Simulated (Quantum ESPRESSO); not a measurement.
## AlNi: heat capacity C_V against temperature, fitted and tested on a withheld row

The database entry behind the starting cell differs from later determinations by our own check (about 0.2 % short), so it need not match the best structure at ambient conditions.

System: AlNi, 1 Al and 1 Ni in the cell, space group Pm-3m. Cell as run: a = 2.893, b = 2.893, c = 2.893 Å, angles 90.0, 90.0, 90.0°, 2 atoms. From the study “AlNi (Pm-3m): from the cell to the phonon bands”.

Method: DFT PBE, scalar-relativistic, plane waves, GBRV ultrasoft pseudopotentials (Quantum ESPRESSO 7.5). Settings shared by all rows: cutoff 45 Ry, 12×12×12 k-mesh, Marzari-Vanderbilt occupations, smearing width 0.02 Ry, 3×3×3 q-mesh, acoustic sum rule “crystal”, DOS mesh 16×16×16. This run has no spin polarisation, although Ni can carry a moment. These are harmonic frequencies at zero temperature: anharmonic shifts and linewidths and thermal expansion are left out. The runs are without spin polarisation, although the cell has an odd electron count or an open d or f shell, so a magnetic state was not tested. The q mesh stands for a supercell only 8.7 Å across, so branches between the solved wavevectors are rough.

Harmonic thermodynamic functions per atom, summed over the density of states scaled to three modes an atom; melting is ignored.

The table, with one value held back:

| temperature (K) | heat capacity C_V (J/mol-atom/K) |
| --- | --- |
| 0 | 0.00 |
| 50 | 4.18 |
| 100 | 12.08 |
| 200 | 19.89 |
| 300 | 22.44 |
| 400 | 23.48 |
| 500 | 23.99 |
| 600 | 24.27 |
| 700 | ? |
| 800 | 24.56 |
| 900 | 24.64 |
| 1000 | 24.70 |

Q: Choose a law, fit it, and give the withheld heat capacity C_V (temperature = 700 K).

**Law.** At high temperature the harmonic heat capacity approaches 3R as C_V = 3R (1 − Θ²/20T² + b/T⁴), a parabola in 1/T², with Θ the second-moment Debye temperature. Only rows above 0.85 × 3R are used. In symbols, C_V = c0 + c1 w + c2 w², w = 10⁴/T², with heat capacity C_V in J/mol-atom/K.

**Fit.** Least squares on 7 rows gives c0 = 24.9403, c1 = -24.5176 and c2 = 18.1612.

| temperature (K) | w | computed | fit | computed − fit |
| --- | --- | --- | --- | --- |
| 300 | 0.11111 | 22.44 | 22.440 | 0.000 |
| 400 | 0.0625 | 23.48 | 23.479 | 0.001 |
| 500 | 0.04 | 23.99 | 23.989 | 0.001 |
| 600 | 0.027778 | 24.27 | 24.273 | -0.003 |
| 800 | 0.015625 | 24.56 | 24.562 | -0.002 |
| 900 | 0.012346 | 24.64 | 24.640 | 0.000 |
| 1000 | 0.01 | 24.70 | 24.697 | 0.003 |

The intercept, 24.94, stands against 3R = 24.94 J/(mol K). From the linear term, Θ = √(−20 × 10⁴ c1 / c0) = 443 K.

**Prediction.** At temperature = 700 K, w = 0.020408, so the law predicts 24.448 J/mol-atom/K. The computed value is 24.45 J/mol-atom/K, within one unit of its last digit of the prediction. The row lies between fitted rows, so this is an interpolation. The miss is of the size of the rounding of the printed values.

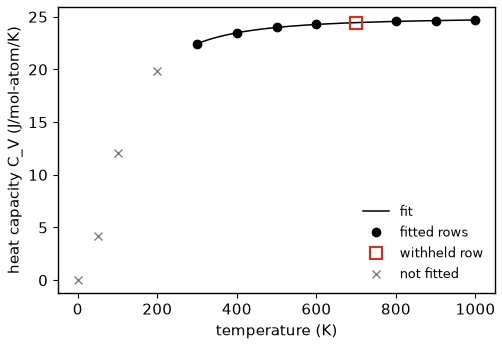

The rows, the fitted law and the withheld row.

Wall times in the study that this comes from, which may hold more runs than are used here (PBE, AlNi, 2 atoms, k-mesh 12×12×12, cutoff 45 Ry, q-mesh 3×3×3), on shared hosts:

| program | run | hardware | wall time |
| --- | --- | --- | --- |
| Quantum ESPRESSO's ph.x | phonons by linear response | 4 MPI ranks of Arm Neoverse V1 | 23 min |
| Quantum ESPRESSO's matdyn.x | phonon density of states, Eliashberg function | 1 thread of Arm Neoverse V1 | 20 s |

Each time is that of one step. Some steps read the files of earlier runs, which need not all be listed here.

[Hosts, paths, dates, database ids (printed as entryN), source tags and the programs' standing remarks are cut or masked in the printed files.]
